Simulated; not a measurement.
# Al₂CoO₄: crystal structure

Al₂CoO₄ (space group R3̄m, No. 166), with a = 5.712 Å and c = 14.020 Å. Cell and atoms were relaxed with PBEsol.

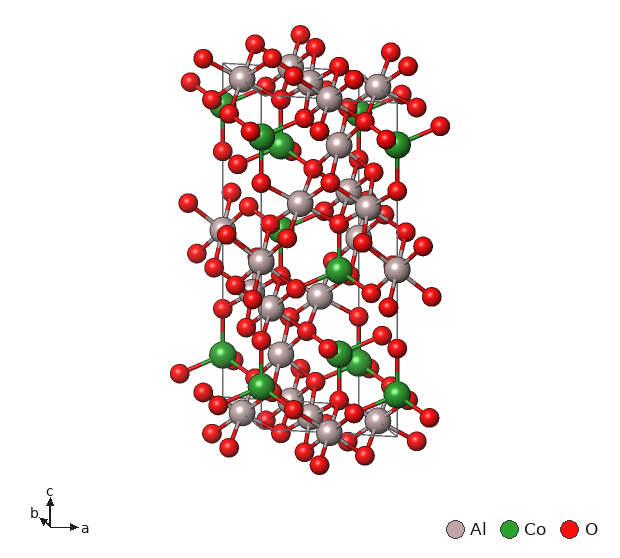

Thin lines mark the conventional cell. Atoms beyond the cell are drawn where they complete the neighbours of those inside.

Each Al has six O neighbours, 1.91–1.92 Å away, at the corners of a distorted octahedron. Each Co has four O neighbours, 1.94–1.95 Å away, at the corners of a regular tetrahedron. The AlO₆ octahedra share edges with one another. No two CoO₄ tetrahedra have an atom in common. Each O is bound to three Al and one Co. Taken together, the bonds run through the whole crystal in three dimensions.

The conventional cell holds 6 formula units in 396.2 Å³, which makes a density of 4.45 g/cm³. The structure is taken as given: this run doesn't tell whether it is the form that the compound takes at room conditions.

Cost of the run (cell relaxation, PBEsol, spin-polarised, Al2CoO4, 28 atoms, k-mesh 6×6×6, cutoff 420 eV): 14 s of wall time on 1 × NVIDIA GB200 (shared by up to 2 runs) with 16 threads of Arm Neoverse V2, shared host.
